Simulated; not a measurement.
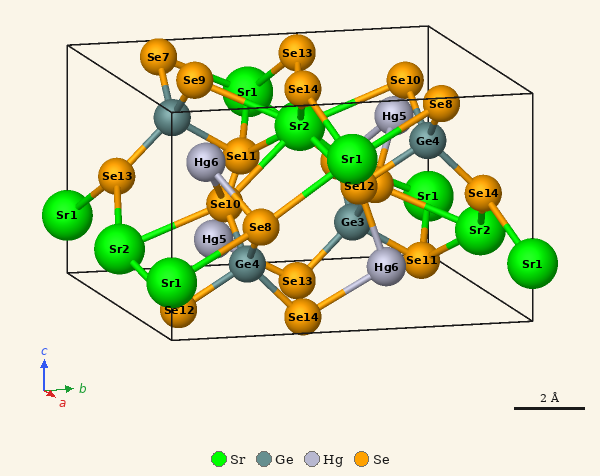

The structure as given in the input (ball-and-stick view of the cell 2 times as large as that of the calculation, set on its symmetry axes, seen slightly off an axis; atoms are numbered from 1 in the order of the input).

## Field-gradient calculation of SrHgGeSe4 (part 1 of 2)

- system: SrHgGeSe4 (14 atoms in the cell)
- method: DFT, PBE, plane waves, PAW, no spin polarisation

The structure derives from an entry of the Crystallography Open Database. Figures and captions count atoms from 1; the log counts them from 0 in places.

## Log
```
Sr, Hg: output.efg is read without spin–orbit coupling, which moves field gradients at and beside such atoms by some per cent and up to a factor of two; PAW files take it under magnetization.noncollinear and magnetization.spin_orbit
Engine: dft, x86_64-unknown-linux-gnu
Pseudopotentials: kind: paw
Pseudopotential: Sr, paw, valence charge 10, recommended cutoff 420 eV (normal), Sr.paw
Pseudopotential: Ge, paw, valence charge 14, recommended cutoff 420 eV (normal), Ge.paw
Pseudopotential: Hg, paw, valence charge 20, recommended cutoff 420 eV (normal), Hg.paw
Pseudopotential: Se, paw, valence charge 16, recommended cutoff 420 eV (normal), Se.paw
Functional definition: PBE
  parameter kappa = 0.804
  parameter beta = 0.06672455060314922
  exchange = pbe_x(kappa = kappa, mu = beta*pi^2/3)
  correlation = pbe_c(beta = beta)
Crystal: 14 atoms, lattice volume = 386.498 Å³
Basis set: ecut = 420 eV, 7535 PW (Γ), exchange–correlation on 240×128×128 points (8 copies of the dense FFT grid, shifted against one another)
Bands: 130, of which v1, the nominal top of the filled ones, is band 108 counted from 1 (107 counted from 0)
Symmetry: 4 space group operations
Space group: Ama2 (ITA 40), of the structure as read, at distance tolerance 7.3e-5 Å
k-points: 18 of 75 (time reversal used)
Non-local potential: Sr, projectors of the file, l = 0: 3, l = 1: 2, l = 2: 2
Non-local potential: Ge, projectors of the file, l = 0: 2, l = 1: 2, l = 2: 3, l = 3: 1
Non-local potential: Hg, projectors of the file, l = 0: 3, l = 1: 2, l = 2: 2, l = 3: 1
Non-local potential: Se, projectors of the file, l = 0: 2, l = 1: 2, l = 2: 3, l = 3: 1
PAW form: soft (Blöchl's): semilocal exchange-correlation on the pseudo side does not see the compensation charge
PAW one-centre angular grid: Sr, 110 points (default); XC on 64 Gauss nodes
PAW one-centre angular grid: Ge, 590 points (default); XC on 64 Gauss nodes
PAW one-centre angular grid: Hg, 590 points (default); XC on 64 Gauss nodes
PAW one-centre angular grid: Se, 590 points (default); XC on 64 Gauss nodes
Initial density: superposition of atomic densities (neutral atoms: chi_scale 0, normalization atom), corrected by the library's trained network
Initial wavefunctions: pseudopotential atomic-orbital guess
Functional: x = pbe(κ = 0.804, μ = 0.2195149727645171), c = pbe(β = 0.06672455060314922)
SCF iter   1: F=—  HF=-87068.673603 eV  |F-HF|=—  |Δ(HF+E_count)|=         —  Δρ=1.10e-3  dr2=3.78e-3  ethr=1.77e-3  ⟨swp⟩=7.1  Hψ=9192  notcnv=0  defer=77
preconditioner: auto → Resta (q_TF=auto, 2.476 Å⁻¹)  ε∞=3.7  [insulator: Δε(μ)=1.416 eV  Ē_g=11.310 eV  σ=0.020 eV  W_gap=1.00  n_scr=98 (ndim 8)  ℏωp=18.5 eV  f_vac=0.092  D(μ)=0.00/eV (n_scr^D=0)  ε∞_Penn≈3.7]
SCF iter   2: F=—  HF=-87068.683722 eV  |F-HF|=—  |Δ(HF+E_count)|=   1.01e-2  Δρ=6.29e-4  dr2=9.65e-4  ethr=1.75e-6  ⟨swp⟩=3.2  Hψ=6052  notcnv=0  defer=318
SCF iter   3: F=—  HF=-87068.684970 eV  |F-HF|=—  |Δ(HF+E_count)|=   1.25e-3  Δρ=1.74e-4  dr2=9.49e-5  ethr=4.47e-7  ⟨swp⟩=2.0  Hψ=2891  notcnv=0  defer=318
SCF iter   4: F=—  HF=-87068.684788 eV  |F-HF|=—  |Δ(HF+E_count)|=   1.82e-4  Δρ=5.52e-5  dr2=1.30e-5  ethr=4.40e-8  ⟨swp⟩=2.0  Hψ=3820  notcnv=0  defer=318
SCF iter   5: F=—  HF=-87068.684795 eV  |F-HF|=—  |Δ(HF+E_count)|=   7.33e-6  Δρ=2.59e-5  dr2=3.73e-6  ethr=6.02e-9  ⟨swp⟩=2.0  Hψ=3820  notcnv=0  defer=318
SCF iter   6: F=—  HF=-87068.684798 eV  |F-HF|=—  |Δ(HF+E_count)|=   2.62e-6  Δρ=9.25e-6  dr2=5.26e-7  ethr=1.73e-9  ⟨swp⟩=2.0  Hψ=3064  notcnv=0  defer=318
SCF iter   7: F=-87068.684798 eV  HF=-87068.684798 eV  |F-HF|=8.94e-8  |Δ(HF+E_count)|=   4.65e-7  Δρ=3.38e-6  dr2=7.27e-8  ethr=4.63e-11  ⟨swp⟩=15.2  Hψ=20322  notcnv=0
SCF 1 converged in 7 iterations: F = -87068.684798 eV  dr2 = 7.27e-8
  Residual-converged pass: ⟨swp⟩=1.0  Hψ=2412  notcnv=0  max |occ|·‖R‖ = 7.0e-9 eV (tolerance 1.0e-8 eV)  dr2=7.27e-8  dr2_onsite=2.73e-8  max |Δocc| = 1.8e-26
  greatest PAW one-centre occupation: 1.000 electrons in one spin orbital (limit 2), on the Hg atom at site 5 (counted from 0), in its partial waves of l = 0
```

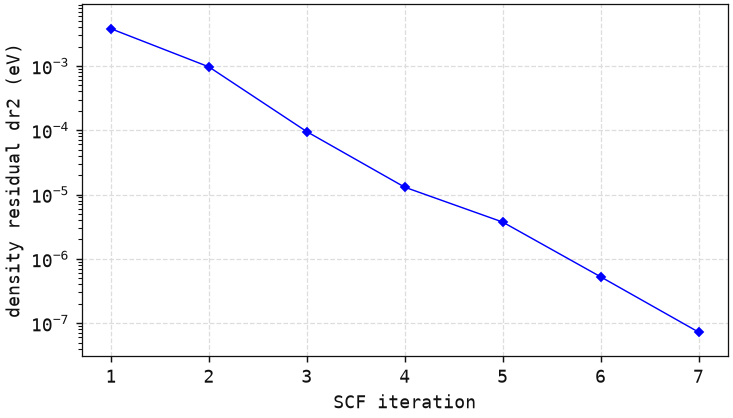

Convergence of the self-consistent field: density residual dr2 against the SCF iteration. The residual falls at every step.

```
SCF converged after 7 iterations
Free energy (F): -87068.684798 eV
Harris-Foulkes:  -87068.684798 eV  (|F-HF|=8.94e-8)
Internal energy: -87068.684798 eV  (E = F + TS)
E sigma→0 (E₀):  -87068.684798 eV
Fermi energy:    8.138615 eV
--- Per-component energies (eV) ---
  E_band       = -4619.833890
  E_kinetic    = 2872.501626
  E_local      = -35253.268580  (includes V_loc(G=0)·N_el)
  E_nonlocal   = -3377.891526
  E_hartree    = 16371.769242
  E_xc         = -1775.198593
  E_vxc        = -1767.165432  (∫ρ·V_xc dr)
  E_paw        = -44608.874253  (= ΣΔE_a)
  E_vpaw       = 162.452711  (= ΣTr[D̂ρ^β])
  E_aug_tail   = 0.000080  (compensation charges beyond the density's cutoff)
  E_ewald      = -21297.722794
  E_smearing   = -0.000000  (= −TS)
  E_closure    = 0.000000  (closes the sum)
  Σ components = -87068.684798   (vs F -87068.684798, Δ=0.00e0)
--- Forces (eV/Å), atoms counted from 1 ---
  atom   1  Sr     0.00000000    -0.00000000     0.01063618
  atom   2  Sr     0.00000000     0.00000000     0.01063618
  atom   3  Ge     0.00000000    -0.04764559     0.01971110
  atom   4  Ge     0.00000000     0.04764559     0.01971110
  atom   5  Hg     0.00000000    -0.03261887    -0.15224446
  atom   6  Hg     0.00000000     0.03261887    -0.15224446
  atom   7  Se    -0.38317386    -0.05525205     0.11402503
  atom   8  Se     0.38317386     0.05525205     0.11402503
  atom   9  Se     0.38317386    -0.05525205     0.11402503
  atom  10  Se    -0.38317386     0.05525205     0.11402503
  atom  11  Se    -0.00000000     0.44184671     0.26090355
  atom  12  Se     0.00000000    -0.44184671     0.26090355
  atom  13  Se     0.00000000    -0.24481525    -0.36721422
  atom  14  Se    -0.00000000     0.24481525    -0.36721422
  max |Σ_I F_I| component: 3.16e-4 eV/Å
--- Stress (GPa, compression-positive) ---
        2.547150      -0.000000      -0.000000
       -0.000000       2.758957       0.000000
       -0.000000       0.000000       3.593825
  P = ⅓ Tr σ = 2.9666 GPa (29.666 kbar)
--- PAW observables at the nuclei: V_zz in 10²¹ V/m², potentials from the cell's mean, atoms counted from 1 ---
  atom   1  Sr V_zz =    +2.981318   η = 0.9662   by run symmetry: allowed   C_q = +21.9868 MHz
            electrostatic potential = -5508.042907 V   contact ρ = 401064.542040 e/Å³
  atom   2  Sr V_zz =    +2.981318   η = 0.9662   by run symmetry: allowed   C_q = +21.9868 MHz
            electrostatic potential = -5508.042907 V   contact ρ = 401064.542040 e/Å³
  atom   3  Ge V_zz =    -2.703480   η = 0.7989   by run symmetry: allowed   C_q = +12.8125 MHz
            electrostatic potential = -4320.093105 V   contact ρ = 210248.537376 e/Å³
  atom   4  Ge V_zz =    -2.703480   η = 0.7989   by run symmetry: allowed   C_q = +12.8125 MHz
            electrostatic potential = -4320.093105 V   contact ρ = 210248.537376 e/Å³
  atom   5  Hg V_zz =   -20.360200   η = 0.4956   by run symmetry: allowed   C_q = -190.5230 MHz
            electrostatic potential = -16787.158406 V   contact ρ = 14129200.861930 e/Å³
  atom   6  Hg V_zz =   -20.360200   η = 0.4956   by run symmetry: allowed   C_q = -190.5230 MHz
            electrostatic potential = -16787.158406 V   contact ρ = 14129200.861930 e/Å³
  atom   7  Se V_zz =   +27.085201   η = 0.8484   by run symmetry: allowed
            electrostatic potential = -4710.190217 V   contact ρ = 262884.311458 e/Å³
  atom   8  Se V_zz =   +27.085201   η = 0.8484   by run symmetry: allowed
            electrostatic potential = -4710.190217 V   contact ρ = 262884.311458 e/Å³
  atom   9  Se V_zz =   +27.085201   η = 0.8484   by run symmetry: allowed
            electrostatic potential = -4710.190217 V   contact ρ = 262884.311458 e/Å³
  atom  10  Se V_zz =   +27.085201   η = 0.8484   by run symmetry: allowed
            electrostatic potential = -4710.190217 V   contact ρ = 262884.311458 e/Å³
  atom  11  Se V_zz =   -29.143196   η = 0.6573   by run symmetry: allowed
            electrostatic potential = -4709.964987 V   contact ρ = 262882.431228 e/Å³
  atom  12  Se V_zz =   -29.143196   η = 0.6573   by run symmetry: allowed
            electrostatic potential = -4709.964987 V   contact ρ = 262882.431228 e/Å³
  atom  13  Se V_zz =   +31.665781   η = 0.4239   by run symmetry: allowed
            electrostatic potential = -4710.296228 V   contact ρ = 262882.202833 e/Å³
  atom  14  Se V_zz =   +31.665781   η = 0.4239   by run symmetry: allowed
            electrostatic potential = -4710.296228 V   contact ρ = 262882.202833 e/Å³
--- Band table (eV; the first three rows and the last of 18) ---
  k-point 0: bands = ["-106.6418", "-106.6418", "-55.1839", "-55.1839", "-55.0776", "-55.0776", "-55.0770", "-55.0770", "-39.6261", "-39.6261", "-39.6208", "-39.6208", "-39.5223", "-39.5223", "-39.4711", "-39.4711", "-39.4530", "-39.4530", "-39.3817", "-39.3815", "-39.3815", "-39.3813", "-39.3626", "-39.3626", "-39.3623", "-39.3622", "-39.3048", "-39.3048", "-39.2984", "-39.2983", "-39.2983", "-39.2982", "-39.2694", "-39.2694", "-39.2310", "-39.2309", "-39.2182", "-39.2181", "-39.2181", "-39.2180", "-39.2118", "-39.2117", "-39.2117", "-39.2116", "-39.1143", "-39.1143", "-39.1128", "-39.1128", "-27.1357", "-27.1353", "-17.2730", "-17.2730", "-17.2598", "-17.2598", "-17.2560", "-17.2559", "-17.2280", "-17.2280", "-17.2263", "-17.2263", "-9.2339", "-9.1867", "-9.1759", "-9.1674", "-9.1499", "-9.1416", "-6.2687", "-5.9722", "-4.7760", "-4.7153", "-4.6924", "-4.5089", "-4.4938", "-4.4202", "-0.0358", "-0.0230", "0.9241", "0.9971", "1.0756", "1.1954", "1.2132", "1.2163", "1.4346", "1.4716", "1.4832", "1.4916", "2.8109", "3.1193", "3.3694", "3.5251", "3.6258", "4.0691", "4.2109", "4.7344", "5.0516", "5.1635", "5.2254", "5.3587", "5.8288", "6.1271", "6.2609", "6.2946", "6.3265", "6.8135", "6.9851", "6.9948", "7.0481", "7.1905", "9.0725", "9.5865", "10.0435", "10.5823", "10.9333", "11.0753", "11.3561", "12.2574", "12.3696", "12.4517", "12.4697", "12.5593", "12.7338", "12.7580", "12.8403", "12.8998", "12.9360", "13.0930", "13.3417", "13.5884", "13.7769", "13.9629"]
  k-point 1: bands = ["-106.6418", "-106.6418", "-55.1839", "-55.1839", "-55.0776", "-55.0776", "-55.0770", "-55.0770", "-39.6261", "-39.6261", "-39.6208", "-39.6208", "-39.5223", "-39.5223", "-39.4711", "-39.4711", "-39.4530", "-39.4530", "-39.3817", "-39.3815", "-39.3815", "-39.3814", "-39.3626", "-39.3626", "-39.3623", "-39.3623", "-39.3048", "-39.3048", "-39.2983", "-39.2983", "-39.2983", "-39.2982", "-39.2694", "-39.2694", "-39.2310", "-39.2309", "-39.2181", "-39.2181", "-39.2181", "-39.2180", "-39.2118", "-39.2117", "-39.2117", "-39.2116", "-39.1143", "-39.1143", "-39.1128", "-39.1128", "-27.1357", "-27.1353", "-17.2730", "-17.2730", "-17.2598", "-17.2598", "-17.2560", "-17.2559", "-17.2280", "-17.2280", "-17.2263", "-17.2263", "-9.2321", "-9.1892", "-9.1781", "-9.1680", "-9.1540", "-9.1441", "-6.1709", "-5.9147", "-4.7985", "-4.7841", "-4.7346", "-4.5611", "-4.5040", "-4.4464", "-0.1120", "-0.0415", "0.9445", "1.0099", "1.0944", "1.2005", "1.2034", "1.2168", "1.4160", "1.4650", "1.4800", "1.5101", "2.7769", "3.1281", "3.5625", "3.6114", "3.7070", "4.1764", "4.3634", "4.3965", "5.2647", "5.4323", "5.4811", "5.7902", "5.8701", "5.9512", "5.9846", "6.3321", "6.3346", "6.3370", "6.7156", "6.8860", "7.0506", "7.1235", "9.0236", "9.7541", "10.1184", "10.5672", "11.0876", "11.2205", "11.4865", "11.6532", "12.1338", "12.2076", "12.2867", "12.4043", "12.5457", "12.6436", "12.8341", "12.8602", "13.0625", "13.3688", "13.5573", "13.6110", "13.7682", "14.0516"]
  k-point 2: bands = ["-106.6418", "-106.6418", "-55.1839", "-55.1839", "-55.0776", "-55.0776", "-55.0770", "-55.0770", "-39.6261", "-39.6261", "-39.6208", "-39.6208", "-39.5223", "-39.5223", "-39.4711", "-39.4711", "-39.4530", "-39.4530", "-39.3816", "-39.3815", "-39.3815", "-39.3814", "-39.3626", "-39.3626", "-39.3623", "-39.3623", "-39.3048", "-39.3048", "-39.2983", "-39.2983", "-39.2983", "-39.2982", "-39.2694", "-39.2694", "-39.2310", "-39.2309", "-39.2181", "-39.2181", "-39.2181", "-39.2181", "-39.2118", "-39.2117", "-39.2117", "-39.2116", "-39.1143", "-39.1143", "-39.1128", "-39.1128", "-27.1356", "-27.1353", "-17.2730", "-17.2730", "-17.2598", "-17.2598", "-17.2560", "-17.2559", "-17.2280", "-17.2280", "-17.2263", "-17.2263", "-9.2296", "-9.1940", "-9.1829", "-9.1685", "-9.1594", "-9.1473", "-5.9555", "-5.8198", "-4.9814", "-4.8824", "-4.7300", "-4.6386", "-4.5175", "-4.5038", "-0.1843", "-0.1275", "0.9095", "1.1205", "1.1417", "1.1903", "1.2394", "1.2630", "1.4265", "1.4510", "1.4778", "1.5933", "2.5869", "3.2366", "3.4739", "3.6873", "3.9644", "4.2734", "4.4597", "4.7651", "5.3020", "5.3555", "5.6167", "5.6407", "5.8875", "5.9693", "6.1062", "6.3419", "6.3757", "6.4724", "6.5607", "6.8551", "6.8599", "7.0885", "9.1912", "9.3668", "10.1558", "10.3993", "11.0181", "11.2451", "11.3851", "11.6414", "11.8976", "11.9708", "12.1307", "12.2344", "12.2949", "12.4842", "12.8169", "12.8451", "13.0880", "13.2918", "13.3484", "13.5271", "13.6144", "13.7172"]
```

Timing: the run behind this (14 atoms in its input) needed 4.3 min (wall time) on one thread of Intel Xeon at 2.5 GHz (Skylake/Cascade Lake), with a peak memory of 1.4 GiB. Command: `dft run input.yaml --threads 1 --pin off --max-ram 3072MiB --backend cpu --events-out ev --progress --plain --runs-dir out`. The host was shared, so the time is rough. The program was a development build.
